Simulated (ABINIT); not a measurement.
A series of runs on Be3N2 (P6_3/mmc).

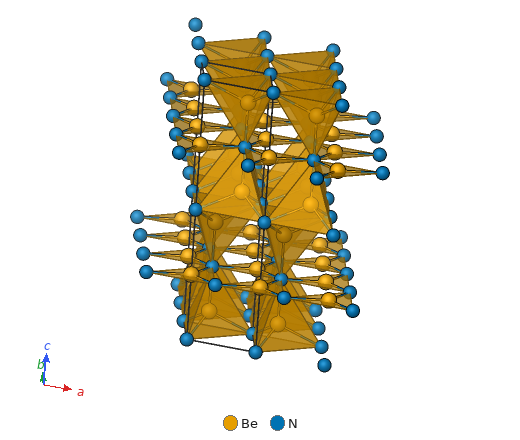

The structure (beryllium orange, nitrogen blue). Bonds to atoms that aren't drawn are left out. 2×3×1 cells are drawn. Some periodic images of atoms are drawn too.

```xyz
10
Lattice="2.8417 0.0000 0.0000 -1.4208 2.4610 0.0000 0.0000 0.0000 9.7468" Properties=species:S:1:pos:R:3 pbc="T T T"
Be    0.0000    1.6406    0.7650
Be    1.4208    0.8203    5.6384
Be    1.4208    0.8203    8.9819
Be    0.0000    1.6406    4.1084
Be    0.0000    0.0000    2.4367
Be    0.0000    0.0000    7.3101
N     0.0000    0.0000    0.0000
N     0.0000    0.0000    4.8734
N     0.0000    1.6406    2.4367
N     1.4208    0.8203    7.3101
```

The cell and positions are those that the Materials Project relaxed with its own functionals (PBE, PBE+U or r2SCAN), kept fixed.

G0W0 on PBEsol (6×6×2 mesh, Godby-Needs plasmon pole), bands and screening cutoff raised together. Program: ABINIT 10.8.3.

| run | 1000 / bands | G0W0 gap (eV) |
| --- | --- | --- |
| 467 bands, screening to 274.8 eV | 2.141 | 4.868 |
| 229 bands, screening to 164.9 eV | 4.367 | 4.729 |
| 156 bands, screening to 123.5 eV | 6.41 | 4.641 |
| 110 bands, screening to 93.3 eV | 9.091 | 4.515 |
| 77 bands, screening to 68.6 eV | 12.99 | 4.476 |

**Question.** Fit the values against 1000 / bands by a straight line and predict the withheld run, 329 bands, screening to 214.4 eV (1000 / bands = 3.04). How good is the prediction?

Least squares: the means are x = 6.999 and y = 4.646 eV; Σ(x − x̄)(y − ȳ) = -2.586 and Σ(x − x̄)² = 71.1, so the slope is -0.03637.

G0W0: 4.900 −0.0364 x eV, with an r.m.s. residual of 0.041 eV. It predicts 4.790 eV; the run gave 4.807 eV, a miss of +0.017 eV, 4 % of the range of the series. The prediction is good.

With all rows in place the slope between neighbours lies between -0.06791 and -0.01001, so the series is no line and its intercept is not to be trusted; the two rows nearest to it give 5.013 eV.

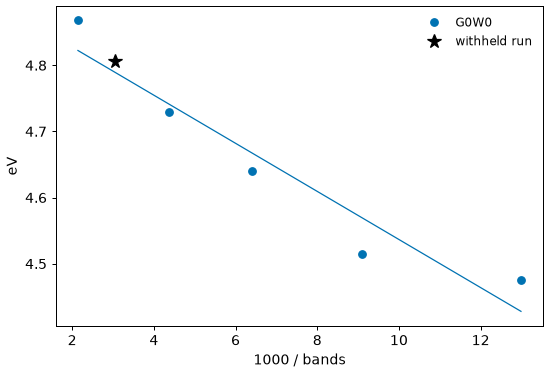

The fit and the withheld run.

Limits: not at the basis limit.

Measured cost of this study's runs, whether or not they are used above (ABINIT, PBEsol, Be3N2, 10 atoms, cutoff 38 Ha), all on 4 MPI ranks of Arm Neoverse V1, shared host:

| run | k-mesh | bands | screening cutoff | frequencies | wall time |
| --- | --- | --- | --- | --- | --- |
| SCF | 9×9×2 | – | – | – | 38 s |
| states at fixed density | 6×6×2 | 513 | – | – | 14 min |
| screening | 6×6×2 | 77 | 2.5 Ha | plasmon pole | 58 s |
| G0W0 self-energy | 6×6×2 | 77 | 2.5 Ha | plasmon pole | 8.7 s |
| screening | 6×6×2 | 110 | 3.4 Ha | plasmon pole | 2.1 min |
| G0W0 self-energy | 6×6×2 | 110 | 3.4 Ha | plasmon pole | 16 s |
| screening | 6×6×2 | 156 | 4.5 Ha | plasmon pole | 3.6 min |
| G0W0 self-energy | 6×6×2 | 156 | 4.5 Ha | plasmon pole | 38 s |
| screening | 6×6×2 | 229 | 6.1 Ha | plasmon pole | 6.6 min |
| G0W0 self-energy | 6×6×2 | 229 | 6.1 Ha | plasmon pole | 96 s |
| screening | 6×6×2 | 329 | 7.9 Ha | plasmon pole | 20 min |
| G0W0 self-energy | 6×6×2 | 329 | 7.9 Ha | plasmon pole | 5.7 min |
| screening | 6×6×2 | 467 | 10.1 Ha | plasmon pole | 35 min |
| G0W0 self-energy | 6×6×2 | 467 | 10.1 Ha | plasmon pole | 15 min |

Each time is that of one step. Some steps read the files of earlier runs, which need not all be listed here.

[Paths, hosts, dates, memory and timing lines, banners, echoed tables and standing remarks are left out of the program output.]

[Logs are printed without paths, hosts, clocks, repeated set-up lines and the standing remarks that a program may print on its own settings, such as how far it seeks lower states.]

[Runs of the session that timed out or met a known fault of the program may be left out.]

[Hosts, paths, dates, database ids (printed as entryN), source tags and the programs' standing remarks are cut or masked in the printed files.]

[G0W0 gaps are taken among the corrected bands and points alone; a level outside them can change the order at an edge.]

[Where the unnamed code stands beside ABINIT at settings called matched, ABINIT's density can come from a denser mesh and the files from another edition; pairs whose starting gaps differed by over 0.03 eV were left out, so agreement reads better than it is.]
